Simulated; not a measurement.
# Magnetic state of GdSi2Au2 from several starts

Does GdSi2Au2 prefer parallel or opposed moments?

Method: PBEsol with U = 6 eV on Gd f; plane-wave spin-polarised DFT, collinear, default PAW files, self-consistent single point.

## (1) Set-up

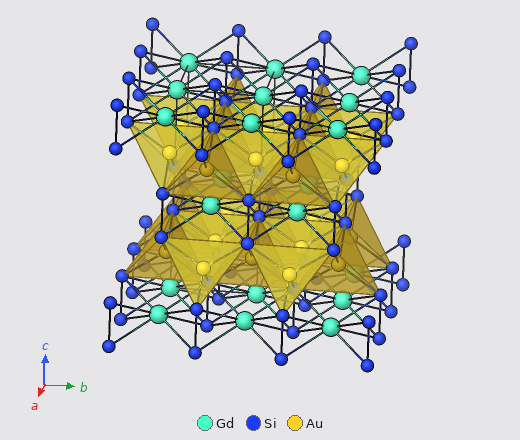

The starting structure, seen slightly off an axis (gadolinium teal, silicon blue, gold yellow). 2×2×1 cells are drawn. This picture shows the conventional cell, with its axes. Some periodic images of atoms are drawn too.

Coordinates:

```cif
data_structure
_symmetry_space_group_name_H-M 'P 1'
_symmetry_Int_Tables_number 1
_cell_length_a 5.9018
_cell_length_b 5.9018
_cell_length_c 5.9018
_cell_angle_alpha 137.865
_cell_angle_beta 137.865
_cell_angle_gamma 61.109
_cell_volume 91.50
loop_
_atom_site_label
_atom_site_type_symbol
_atom_site_fract_x
_atom_site_fract_y
_atom_site_fract_z
_atom_site_occupancy
Gd1 Gd 0.00000 0.00000 0.00000 1
Si2 Si 0.39000 0.39000 0.00000 1
Si3 Si 0.61000 0.61000 0.00000 1
Au4 Au 0.75000 0.25000 0.50000 1
Au5 Au 0.25000 0.75000 0.50000 1
```

## (2) Order 1, typed as ferro +

A self-consistent run from these starting moments shows which magnetic state they lead to.

All moments start parallel, the simplest order.

input.yaml reads:

```yaml
crystal:
  lattice:
    - [-2.1215, 2.1215, 5.08235]
    - [2.1215, -2.1215, 5.08235]
    - [2.1215, 2.1215, -5.08235]
  atoms:
    - { symbol: Gd, position: [0.0, 0.0, 0.0], spin: 7.0 }
    - { symbol: Si, position: [0.39, 0.39, 0.0] }
    - { symbol: Si, position: [0.61, 0.61, 0.0] }
    - { symbol: Au, position: [0.75, 0.25, 0.5] }
    - { symbol: Au, position: [0.25, 0.75, 0.5] }
magnetization:
  spin_polarized: true
kpoints:
  mp_grid: { grid: [14, 14, 14] }
hamiltonian:
  xc: pbesol
  hubbard:
    sites: [{ species: Gd, l: f, u_eff: 6.0 }]
    projectors: ortho-atomic
scf:
  occupations: { method: fermi_dirac, width: 0.1 }
  lower_state_search: "off"
checkpoint:
  write: ground.run
  compress: false
  write_wavefunctions: false
  write_every: 100000
```

Launch:

```bash
> dft run input.yaml --threads 4 --pin off --max-ram 8192MiB --backend cpu --events-out ev --progress --plain --runs-dir out
```

Then come: run 2 (antiferro q=(0,0,1/2) +−); order 3, typed as antiferro q=(0,1/2,0) +−; order 4, typed as antiferro q=(1/2,1/2,1/2) +−; the states side by side. Settings of the main run: cutoff 420 eV, 14×14×14 k-mesh, Fermi-Dirac occupations, smearing width 0.1 eV, search for lower states off, start orbitals atoms, PAW set soft 2.

Before running: what should come out for the largest site moment in that state?

Of the runs that finished, the antiferromagnetic state from the start «antiferro q=(0,1/2,0) +−» lies lowest, with moments up to 7.11 μB, 3.1 meV a magnetic atom below the next, another antiferromagnetic state. The moments on Gd change by no more than 1 % between the orders, so they keep their size.

```
lowest state found                : antiferromagnetic (started as antiferro q=(0,1/2,0) +−)
largest site moment in that state : 7.11 μB
net moment a cell in that state   : 0 μB
next state                        : antiferromagnetic, 3.14 meV a magnetic atom higher
```

Wall times in the study that this comes from, which may hold more runs than are used here (SCF, PBEsol+U, spin-polarised, GdSi2Au2, cutoff 420 eV), all on 4 threads of Arm Neoverse V2, shared host:

| atoms | k-mesh | wall time |
| --- | --- | --- |
| 5 | 14×14×14 | 55 s |
| 10 | 14×14×7 | 2.1 min |
| 10 | 14×7×14 | 3.9 min |
| 10 | 7×14×14 | 98 s |

[Logs and program files are shortened in this print: banners, set-up blocks, solver, clock and traceback lines can be left out without a mark of their own.]

[Logs are printed without paths, hosts, clocks, repeated set-up lines and the standing remarks that a program may print on its own settings, such as how far it seeks lower states.]

[Hosts, paths, dates, database ids (printed as entryN), source tags and the programs' standing remarks are cut or masked in the printed files.]

[Where a cell is said to come from a database of computed structures, the database is the Materials Project.]
